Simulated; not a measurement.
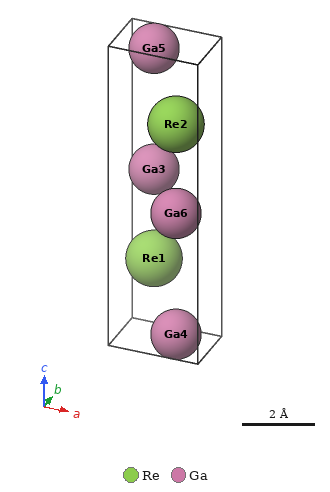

**Figure 1.** The structure as given in the input (spheres-only view of the cell of the calculation, seen slightly off an axis; atoms are numbered from 1 in the order of the input). An atom can appear more than once, as a periodic image.

## Geometry relaxation, with input and output: Ga₂Re (part 1 of 2)

Ga₂Re (6 atoms in the cell), computed with DFT PBEsol, scalar-relativistic, plane waves, PAW, no spin polarisation.

The structure was made by swapping elements on the sites of another compound; it need not be a known phase. It belongs to a series of runs on one base structure; here: B -> Ga on all its sites, cell and atoms relaxed. Figures and captions count atoms from 1; the log counts them from 0 in places.

The input
```yaml
crystal:
  lattice:
    - [3.3273516948, 0.0, 0.0]
    - [-1.6636758474, 2.881571095, 0.0]
    - [0.0, 0.0, 8.5869786961]
  atoms:
    - { symbol: Re, position: [0.3333333333, 0.6666666667, 0.25] }
    - { symbol: Re, position: [0.6666666667, 0.3333333333, 0.75] }
    - { symbol: Ga, position: [0.3333333333, 0.6666666667, 0.5480678372] }
    - { symbol: Ga, position: [0.6666666667, 0.3333333333, 0.0480678372] }
    - { symbol: Ga, position: [0.3333333333, 0.6666666667, 0.9519321628] }
    - { symbol: Ga, position: [0.6666666667, 0.3333333333, 0.4519321628] }
basis:
  ecutwfc: 420
kpoints:
  mp_grid: { grid: [6, 6, 4] }
hamiltonian:
  xc: pbesol
scf:
  occupations: { method: gaussian, width: 0.1 }
output:
  forces: true
  stress: true
  eigenvalues: true
relax:
  adjacent_minimum: "off"
  f_tol: 0.05
  max_steps: 60
  cell: { stress_tol: 0.5 }
```

Hardware: 1 thread of Arm Neoverse V1, 24 GiB of memory available, shared host.

Command:
```bash
dft run input.yaml --threads 1 --pin off --max-ram 2560MiB --backend cpu --events-out ev --progress --plain --runs-dir out
```

What the program printed
```
Engine: dft, aarch64-unknown-linux-gnu
Pseudopotentials: kind: paw
Pseudopotential: Re, paw, valence charge 15, recommended cutoff 420 eV (normal), Re.paw
Pseudopotential: Ga, paw, valence charge 13, recommended cutoff 420 eV (normal), Ga.paw
Functional definition: PBEsol
  exchange = pbesol_x
  correlation = pbesol_c
Crystal: 6 atoms, lattice volume = 82.332 Å³
Basis set: ecut = 420 eV, 1637 PW (Γ), exchange–correlation on 48×48×120 points (8 copies of the dense FFT grid, shifted against one another)
Bands: 50, of which v1, the nominal top of the filled ones, is band 41 counted from 1 (40 counted from 0)
Symmetry: 24 space group operations
Space group: P63/mmc (ITA 194), of the structure as read, at distance tolerance 4.4e-5 Å
k-points: 21 of 144
Non-local potential: Re, projectors of the file, l = 0: 3, l = 1: 2, l = 2: 2, l = 3: 1
Non-local potential: Ga, projectors of the file, l = 0: 2, l = 1: 2, l = 2: 3, l = 3: 1
PAW form: soft (Blöchl's): semilocal exchange-correlation on the pseudo side does not see the compensation charge
PAW frozen core: Re, regenerated for the run's functional, and the local potential with it (the file was generated under x = pbe(κ = 0.804, μ = 0.2195149727645171), c = pbe(β = 0.06672455060314922))
PAW frozen core: Ga, regenerated for the run's functional, and the local potential with it (the file was generated under x = pbe(κ = 0.804, μ = 0.2195149727645171), c = pbe(β = 0.06672455060314922))
PAW one-centre angular grid: Re, 590 points (default); XC on 64 Gauss nodes
PAW one-centre angular grid: Ga, 590 points (default); XC on 64 Gauss nodes
Initial density: superposition of atomic densities (neutral atoms: chi_scale 0, normalization atom), corrected by the library's trained network
Initial wavefunctions: pseudopotential atomic-orbital guess
Functional: x = pbesol(κ = 0.804, μ = 0.12345679012345678), c = pbesol(β = 0.046)
SCF iter   1: F=—  HF=-36441.250053 eV  |F-HF|=—  |Δ(HF+E_count)|=         —  Δρ=8.69e-3  dr2=8.81e-2  ethr=1.77e-3  ⟨swp⟩=6.1  Hψ=3775  notcnv=0  defer=14
preconditioner: auto → Resta (q_TF=auto, 2.726 Å⁻¹)  ε∞=6.0  [insulator: Δε(μ)=0.283 eV  Ē_g=14.839 eV  σ=0.100 eV  W_gap=0.51  n_scr=36 (ndim 8)  ℏωp=33.2 eV  f_vac=0.000  D(μ)=4.41/eV (n_scr^D=50)  ε∞_Penn≈6.0]
SCF iter   2: F=—  HF=-36441.237613 eV  |F-HF|=—  |Δ(HF+E_count)|=   1.24e-2  Δρ=4.55e-3  dr2=2.99e-2  ethr=1.07e-4  ⟨swp⟩=1.1  Hψ=1255  notcnv=0  defer=18
SCF iter   3: F=—  HF=-36441.233656 eV  |F-HF|=—  |Δ(HF+E_count)|=   3.96e-3  Δρ=1.42e-3  dr2=1.03e-3  ethr=3.64e-5  ⟨swp⟩=2.0  Hψ=1265  notcnv=0  defer=18
SCF iter   4: F=—  HF=-36441.232446 eV  |F-HF|=—  |Δ(HF+E_count)|=   1.21e-3  Δρ=4.86e-4  dr2=1.54e-4  ethr=1.25e-6  ⟨swp⟩=2.0  Hψ=1651  notcnv=0  defer=18
SCF iter   5: F=—  HF=-36441.232414 eV  |F-HF|=—  |Δ(HF+E_count)|=   3.14e-5  Δρ=7.60e-5  dr2=5.46e-6  ethr=1.88e-7  ⟨swp⟩=2.0  Hψ=1750  notcnv=0  defer=18
SCF iter   6: F=—  HF=-36441.232436 eV  |F-HF|=—  |Δ(HF+E_count)|=   2.17e-5  Δρ=1.87e-5  dr2=2.33e-7  ethr=6.66e-9  ⟨swp⟩=2.0  Hψ=1646  notcnv=0  defer=18
SCF iter   7: F=-36441.232436 eV  HF=-36441.232436 eV  |F-HF|=2.74e-9  |Δ(HF+E_count)|=   9.67e-9  Δρ=2.91e-6  dr2=8.08e-9  ethr=1.22e-10  ⟨swp⟩=9.0  Hψ=4523  notcnv=0
SCF 1 converged in 7 iterations: F = -36441.232436 eV  dr2 = 8.08e-9
  greatest PAW one-centre occupation: 0.999 electrons in one spin orbital (limit 2), on the Re atom at site 1 (counted from 0), in its partial waves of l = 0
relax step   1: F+E_penalty+E_count = -36441.23243597 eV  Δ(F+E_penalty+E_count) = +0.000e0 eV  max|allowed force component| = 6.049e0 eV/Å  Δτ_max = 0.0000 Å  P = +38.468 GPa  Ω = 82.332 Å³  (7 SCF iters, dr2 threshold 1.00e-7 eV, accepted)
Crystal: 6 atoms, lattice volume = 91.046 Å³
Basis set: ecut = 420 eV, 1811 PW (Γ), exchange–correlation on 48×48×120 points (8 copies of the dense FFT grid, shifted against one another)
Initial density: handed on by an earlier stage of this run
Initial wavefunctions: those handed on with the density
iter 1 solved again at ethr=3.47e-4 eV; its pass at ethr=3.10e-3 eV (dr2=2.85e-1 eV) is discarded
SCF iter   1: F=—  HF=-36444.528187 eV  |F-HF|=—  |Δ(HF+E_count)|=         —  Δρ=1.82e-2  dr2=2.83e-1  ethr=3.47e-4  ⟨swp⟩=1.3  Hψ=5491  notcnv=0
preconditioner: auto → Resta (q_TF=auto, 2.681 Å⁻¹)  ε∞=6.0  [insulator: Δε(μ)=0.107 eV  Ē_g=14.072 eV  σ=0.100 eV  W_gap=0.50  n_scr=36 (ndim 8)  ℏωp=31.6 eV  f_vac=0.000  D(μ)=2.33/eV (n_scr^D=10)  ε∞_Penn≈6.0]
SCF iter   2: F=—  HF=-36444.482359 eV  |F-HF|=—  |Δ(HF+E_count)|=   4.58e-2  Δρ=9.26e-3  dr2=8.69e-2  ethr=3.45e-4  ⟨swp⟩=2.0  Hψ=1148  notcnv=0
preconditioner: auto → Kerker (q_TF=auto, 2.681 Å⁻¹)  [metal: Δε(μ)=0.108 eV  Ē_g=14.034 eV  σ=0.100 eV  W_gap=0.49  n_scr=36 (ndim 8)  ℏωp=31.6 eV  f_vac=0.000  D(μ)=2.38/eV (n_scr^D=10)]
SCF iter   3: F=—  HF=-36444.465730 eV  |F-HF|=—  |Δ(HF+E_count)|=   1.66e-2  Δρ=1.20e-3  dr2=9.58e-4  ethr=1.06e-4  ⟨swp⟩=3.0  Hψ=1912  notcnv=0
SCF iter   4: F=—  HF=-36444.464647 eV  |F-HF|=—  |Δ(HF+E_count)|=   1.08e-3  Δρ=1.02e-3  dr2=7.02e-4  ethr=1.17e-6  ⟨swp⟩=2.3  Hψ=1949  notcnv=0
SCF iter   5: F=—  HF=-36444.464594 eV  |F-HF|=—  |Δ(HF+E_count)|=   5.23e-5  Δρ=2.89e-4  dr2=1.49e-4  ethr=8.56e-7  ⟨swp⟩=2.5  Hψ=1893  notcnv=0
SCF iter   6: F=—  HF=-36444.464594 eV  |F-HF|=—  |Δ(HF+E_count)|=   5.38e-7  Δρ=5.81e-5  dr2=5.51e-6  ethr=1.82e-7  ⟨swp⟩=2.1  Hψ=1321  notcnv=0
SCF iter   7: F=-36444.464592 eV  HF=-36444.464592 eV  |F-HF|=2.17e-7  |Δ(HF+E_count)|=   1.49e-6  Δρ=1.90e-5  dr2=4.27e-7  ethr=7.32e-10  ⟨swp⟩=5.2  Hψ=5352  notcnv=0
SCF 2 converged in 7 iterations: F = -36444.464592 eV  dr2 = 4.27e-7
relax step   2: F+E_penalty+E_count = -36444.46459202 eV  Δ(F+E_penalty+E_count) = -3.232e0 eV  max|allowed force component| = 2.533e0 eV/Å  Δτ_max = 0.1133 Å  P = +9.107 GPa  Ω = 91.046 Å³  energy of the carried Pulay correction = -5.595e-3 eV  (7 SCF iters, dr2 threshold 6.00e-7 eV, accepted)
Crystal: 6 atoms, lattice volume = 90.147 Å³
Basis set: ecut = 420 eV, 1757 PW (Γ), exchange–correlation on 48×48×120 points (8 copies of the dense FFT grid, shifted against one another)
iter 1 solved again at ethr=9.60e-4 eV; its pass at ethr=3.10e-3 eV (dr2=7.87e-1 eV) is discarded
SCF iter   1: F=—  HF=-36445.276196 eV  |F-HF|=—  |Δ(HF+E_count)|=         —  Δρ=2.21e-2  dr2=7.96e-1  ethr=9.60e-4  ⟨swp⟩=1.1  Hψ=5099  notcnv=0
preconditioner: auto → Kerker (q_TF=auto, 2.686 Å⁻¹)  [metal: Δε(μ)=0.014 eV  Ē_g=13.856 eV  σ=0.100 eV  W_gap=0.08  n_scr=36 (ndim 8)  ℏωp=31.8 eV  f_vac=0.000  D(μ)=3.04/eV (n_scr^D=24)]
SCF iter   2: F=—  HF=-36445.189771 eV  |F-HF|=—  |Δ(HF+E_count)|=   8.64e-2  Δρ=1.28e-2  dr2=3.21e-1  ethr=9.60e-4  ⟨swp⟩=1.7  Hψ=1070  notcnv=0
SCF iter   3: F=—  HF=-36445.134914 eV  |F-HF|=—  |Δ(HF+E_count)|=   5.49e-2  Δρ=2.73e-3  dr2=6.13e-3  ethr=3.91e-4  ⟨swp⟩=2.0  Hψ=1394  notcnv=0
SCF iter   4: F=—  HF=-36445.134380 eV  |F-HF|=—  |Δ(HF+E_count)|=   5.34e-4  Δρ=1.57e-3  dr2=1.57e-3  ethr=7.48e-6  ⟨swp⟩=2.0  Hψ=1960  notcnv=0  defer=1
SCF iter   5: F=—  HF=-36445.132184 eV  |F-HF|=—  |Δ(HF+E_count)|=   2.20e-3  Δρ=4.58e-4  dr2=3.51e-4  ethr=1.91e-6  ⟨swp⟩=2.0  Hψ=1688  notcnv=0  defer=1
SCF iter   6: F=—  HF=-36445.132147 eV  |F-HF|=—  |Δ(HF+E_count)|=   3.72e-5  Δρ=1.70e-4  dr2=2.34e-5  ethr=4.28e-7  ⟨swp⟩=2.0  Hψ=1694  notcnv=0  defer=1
SCF iter   7: F=—  HF=-36445.132137 eV  |F-HF|=—  |Δ(HF+E_count)|=   9.83e-6  Δρ=4.47e-5  dr2=2.10e-6  ethr=2.86e-8  ⟨swp⟩=2.0  Hψ=1654  notcnv=0  defer=1
SCF iter   8: F=-36445.132137 eV  HF=-36445.132137 eV  |F-HF|=2.30e-8  |Δ(HF+E_count)|=   4.27e-7  Δρ=8.23e-6  dr2=7.67e-8  ethr=7.32e-10  ⟨swp⟩=8.7  Hψ=4979  notcnv=0
SCF 3 converged in 8 iterations: F = -36445.132137 eV  dr2 = 7.67e-8
relax step   3: F+E_penalty+E_count = -36445.13213650 eV  Δ(F+E_penalty+E_count) = -6.675e-1 eV  max|allowed force component| = 5.069e-1 eV/Å  Δτ_max = 0.1600 Å  P = +10.090 GPa  Ω = 90.147 Å³  energy of the carried Pulay correction = -5.043e-3 eV  (8 SCF iters, dr2 threshold 6.00e-7 eV, accepted)
Crystal: 6 atoms, lattice volume = 94.937 Å³
Basis set: ecut = 420 eV, 1879 PW (Γ), exchange–correlation on 48×48×120 points (8 copies of the dense FFT grid, shifted against one another)
iter 1 solved again at ethr=5.01e-5 eV; its pass at ethr=3.10e-3 eV (dr2=4.11e-2 eV) is discarded
SCF iter   1: F=—  HF=-36445.273816 eV  |F-HF|=—  |Δ(HF+E_count)|=         —  Δρ=5.12e-3  dr2=4.27e-2  ethr=5.01e-5  ⟨swp⟩=2.0  Hψ=5551  notcnv=0
preconditioner: auto → Kerker (q_TF=auto, 2.662 Å⁻¹)  [metal: Δε(μ)=0.072 eV  Ē_g=13.692 eV  σ=0.100 eV  W_gap=0.36  n_scr=36 (ndim 8)  ℏωp=31.0 eV  f_vac=0.000  D(μ)=2.22/eV (n_scr^D=6)]
SCF iter   2: F=—  HF=-36445.268149 eV  |F-HF|=—  |Δ(HF+E_count)|=   5.67e-3  Δρ=3.11e-3  dr2=1.74e-2  ethr=5.01e-5  ⟨swp⟩=1.0  Hψ=1050  notcnv=0
SCF iter   3: F=—  HF=-36445.264434 eV  |F-HF|=—  |Δ(HF+E_count)|=   3.72e-3  Δρ=5.82e-4  dr2=2.84e-4  ethr=2.12e-5  ⟨swp⟩=2.3  Hψ=1464  notcnv=0
SCF iter   4: F=—  HF=-36445.264405 eV  |F-HF|=—  |Δ(HF+E_count)|=   2.92e-5  Δρ=4.67e-4  dr2=1.60e-4  ethr=3.46e-7  ⟨swp⟩=3.0  Hψ=2418  notcnv=0
SCF iter   5: F=—  HF=-36445.264381 eV  |F-HF|=—  |Δ(HF+E_count)|=   2.33e-5  Δρ=1.43e-4  dr2=4.41e-5  ethr=1.95e-7  ⟨swp⟩=2.0  Hψ=1738  notcnv=0
SCF iter   6: F=—  HF=-36445.264375 eV  |F-HF|=—  |Δ(HF+E_count)|=   6.37e-6  Δρ=6.67e-5  dr2=8.38e-6  ethr=5.37e-8  ⟨swp⟩=1.2  Hψ=1080  notcnv=0
SCF iter   7: F=-36445.264374 eV  HF=-36445.264374 eV  |F-HF|=7.32e-8  |Δ(HF+E_count)|=   1.10e-6  Δρ=1.30e-5  dr2=2.80e-7  ethr=7.32e-10  ⟨swp⟩=5.3  Hψ=5122  notcnv=0
SCF 4 converged in 7 iterations: F = -36445.264374 eV  dr2 = 2.80e-7
relax step   4: F+E_penalty+E_count = -36445.26437374 eV  Δ(F+E_penalty+E_count) = -1.322e-1 eV  max|allowed force component| = 3.464e-1 eV/Å  Δτ_max = 0.0238 Å  P = -0.963 GPa  Ω = 94.937 Å³  energy of the carried Pulay correction = -7.916e-3 eV  (7 SCF iters, dr2 threshold 6.00e-7 eV, accepted)
Crystal: 6 atoms, lattice volume = 94.610 Å³
Basis set: ecut = 420 eV, 1837 PW (Γ), exchange–correlation on 48×48×120 points (8 copies of the dense FFT grid, shifted against one another)
iter 1 solved again at ethr=2.30e-6 eV; its pass at ethr=3.10e-3 eV (dr2=1.89e-3 eV) is discarded
SCF iter   1: F=—  HF=-36445.282361 eV  |F-HF|=—  |Δ(HF+E_count)|=         —  Δρ=1.58e-3  dr2=2.24e-3  ethr=2.30e-6  ⟨swp⟩=2.0  Hψ=5438  notcnv=0
preconditioner: auto → Kerker (q_TF=auto, 2.664 Å⁻¹)  [metal: Δε(μ)=0.065 eV  Ē_g=13.648 eV  σ=0.100 eV  W_gap=0.33  n_scr=36 (ndim 8)  ℏωp=31.0 eV  f_vac=0.000  D(μ)=2.25/eV (n_scr^D=6)]
SCF iter   2: F=—  HF=-36445.281968 eV  |F-HF|=—  |Δ(HF+E_count)|=   3.93e-4  Δρ=9.18e-4  dr2=8.74e-4  ethr=2.30e-6  ⟨swp⟩=1.0  Hψ=1050  notcnv=0
SCF iter   3: F=—  HF=-36445.281742 eV  |F-HF|=—  |Δ(HF+E_count)|=   2.25e-4  Δρ=1.52e-4  dr2=1.60e-5  ethr=1.07e-6  ⟨swp⟩=2.0  Hψ=1307  notcnv=0
SCF iter   4: F=—  HF=-36445.281779 eV  |F-HF|=—  |Δ(HF+E_count)|=   3.71e-5  Δρ=6.42e-5  dr2=3.84e-6  ethr=1.95e-8  ⟨swp⟩=2.0  Hψ=1865  notcnv=0
SCF iter   5: F=—  HF=-36445.281778 eV  |F-HF|=—  |Δ(HF+E_count)|=   1.52e-6  Δρ=2.63e-5  dr2=1.07e-6  ethr=4.69e-9  ⟨swp⟩=2.0  Hψ=1675  notcnv=0
SCF iter   6: F=-36445.281777 eV  HF=-36445.281777 eV  |F-HF|=7.05e-8  |Δ(HF+E_count)|=   4.38e-7  Δρ=1.11e-5  dr2=1.42e-7  ethr=7.32e-10  ⟨swp⟩=6.7  Hψ=4501  notcnv=0
SCF 5 converged in 6 iterations: F = -36445.281777 eV  dr2 = 1.42e-7
relax step   5: F+E_penalty+E_count = -36445.28177723 eV  Δ(F+E_penalty+E_count) = -1.740e-2 eV  max|allowed force component| = 6.456e-2 eV/Å  Δτ_max = 0.0092 Å  P = +0.234 GPa  Ω = 94.610 Å³  energy of the carried Pulay correction = -7.725e-3 eV  (6 SCF iters, dr2 threshold 6.00e-7 eV, accepted)
Crystal: 6 atoms, lattice volume = 94.767 Å³
iter 1 solved again at ethr=9.89e-8 eV; its pass at ethr=3.10e-3 eV (dr2=8.11e-5 eV) is discarded
SCF iter   1: F=—  HF=-36445.282984 eV  |F-HF|=—  |Δ(HF+E_count)|=         —  Δρ=4.27e-4  dr2=1.20e-4  ethr=9.89e-8  ⟨swp⟩=3.0  Hψ=5297  notcnv=0
preconditioner: auto → Kerker (q_TF=auto, 2.663 Å⁻¹)  [metal: Δε(μ)=0.018 eV  Ē_g=13.646 eV  σ=0.100 eV  W_gap=0.10  n_scr=36 (ndim 8)  ℏωp=31.0 eV  f_vac=0.000  D(μ)=2.39/eV (n_scr^D=12)]
SCF iter   2: F=—  HF=-36445.282990 eV  |F-HF|=—  |Δ(HF+E_count)|=   6.55e-6  Δρ=2.40e-4  dr2=4.68e-5  ethr=9.89e-8  ⟨swp⟩=1.1  Hψ=1053  notcnv=0
SCF iter   3: F=—  HF=-36445.282976 eV  |F-HF|=—  |Δ(HF+E_count)|=   1.40e-5  Δρ=4.56e-5  dr2=2.57e-6  ethr=5.71e-8  ⟨swp⟩=3.0  Hψ=1940  notcnv=0
SCF iter   4: F=—  HF=-36445.282975 eV  |F-HF|=—  |Δ(HF+E_count)|=   1.29e-6  Δρ=2.96e-5  dr2=8.83e-7  ethr=3.13e-9  ⟨swp⟩=2.4  Hψ=1840  notcnv=0
iter 5 did not close the SCF: its close was put off for the readings that it lacked (scf_convergence_deferred on its scf_iter line)
SCF iter   5: F=-36445.282975 eV  HF=-36445.282975 eV  |F-HF|=5.13e-8  |Δ(HF+E_count)|=   2.63e-7  Δρ=6.61e-6  dr2=8.10e-8  ethr=1.08e-9  ⟨swp⟩=3.0  Hψ=1874  notcnv=0
SCF iter   6: F=-36445.282975 eV  HF=-36445.282975 eV  |F-HF|=2.40e-9  |Δ(HF+E_count)|=   2.84e-8  Δρ=1.74e-6  dr2=4.35e-9  ethr=9.88e-11  ⟨swp⟩=3.1  Hψ=3955  notcnv=0
SCF 6 converged in 6 iterations: F = -36445.282975 eV  dr2 = 4.35e-9
relax step   6: F+E_penalty+E_count = -36445.28297461 eV  Δ(F+E_penalty+E_count) = -1.197e-3 eV  max|allowed force component| = 2.419e-3 eV/Å  Δτ_max = 0.0019 Å  P = +0.162 GPa  Ω = 94.767 Å³  energy of the carried Pulay correction = -7.817e-3 eV  (6 SCF iters, dr2 threshold 2.60e-7 eV, accepted)
Basis set: ecut = 420 eV, 1837 PW (Γ), exchange–correlation on 48×48×128 points (8 copies of the dense FFT grid, shifted against one another)
Initial wavefunctions: pseudopotential atomic-orbital guess (no wavefunctions were taken with the density)
iter 1 solved again at ethr=1.14e-7 eV; its pass at ethr=3.10e-3 eV (dr2=9.39e-5 eV) is discarded
SCF iter   1: F=—  HF=-36445.289854 eV  |F-HF|=—  |Δ(HF+E_count)|=         —  Δρ=1.62e-3  dr2=6.06e-5  ethr=1.14e-7  ⟨swp⟩=3.8  Hψ=6529  notcnv=0
preconditioner: auto → Kerker (q_TF=auto, 2.663 Å⁻¹)  [metal: Δε(μ)=0.018 eV  Ē_g=13.645 eV  σ=0.100 eV  W_gap=0.10  n_scr=36 (ndim 8)  ℏωp=31.0 eV  f_vac=0.000  D(μ)=2.40/eV (n_scr^D=12)]
SCF iter   2: F=—  HF=-36445.291412 eV  |F-HF|=—  |Δ(HF+E_count)|=   1.56e-3  Δρ=8.24e-4  dr2=1.71e-5  ethr=7.40e-8  ⟨swp⟩=1.3  Hψ=1070  notcnv=0
SCF iter   3: F=—  HF=-36445.291911 eV  |F-HF|=—  |Δ(HF+E_count)|=   4.98e-4  Δρ=2.56e-5  dr2=1.31e-7  ethr=2.09e-8  ⟨swp⟩=2.2  Hψ=1872  notcnv=0
SCF iter   4: F=—  HF=-36445.291915 eV  |F-HF|=—  |Δ(HF+E_count)|=   4.91e-6  Δρ=1.02e-5  dr2=5.01e-8  ethr=1.60e-10  ⟨swp⟩=2.0  Hψ=1748  notcnv=0
iter 5 did not close the SCF: its close was put off for the readings that it lacked (scf_convergence_deferred on its scf_iter line)
SCF iter   5: F=-36445.291916 eV  HF=-36445.291916 eV  |F-HF|=1.99e-9  |Δ(HF+E_count)|=   2.20e-8  Δρ=2.15e-6  dr2=5.31e-9  ethr=6.11e-11  ⟨swp⟩=2.1  Hψ=1524  notcnv=0
SCF iter   6: F=-36445.291916 eV  HF=-36445.291916 eV  |F-HF|=4.00e-10  |Δ(HF+E_count)|=   1.70e-9  Δρ=6.32e-7  dr2=5.14e-10  ethr=6.48e-12  ⟨swp⟩=2.8  Hψ=3800  notcnv=0
SCF 7 converged in 6 iterations: F = -36445.291916 eV  dr2 = 5.14e-10
relax step   7: F+E_penalty+E_count = -36445.29191551 eV  Δ(F+E_penalty+E_count) = -8.941e-3 eV  max|allowed force component| = 1.460e-3 eV/Å  Δτ_max = 0.0000 Å  P = +0.223 GPa  Ω = 94.767 Å³  stress off target by 2.50e-1 GPa  SCF on the basis re-selected at this cell (its energy is not comparable with the rows above)  (6 SCF iters)
```

The PBEsol cell relaxation behind this (6 atoms in its input) took 46 s (wall time) on one thread of Arm Neoverse V1. The machine was shared, and the program was a development build.
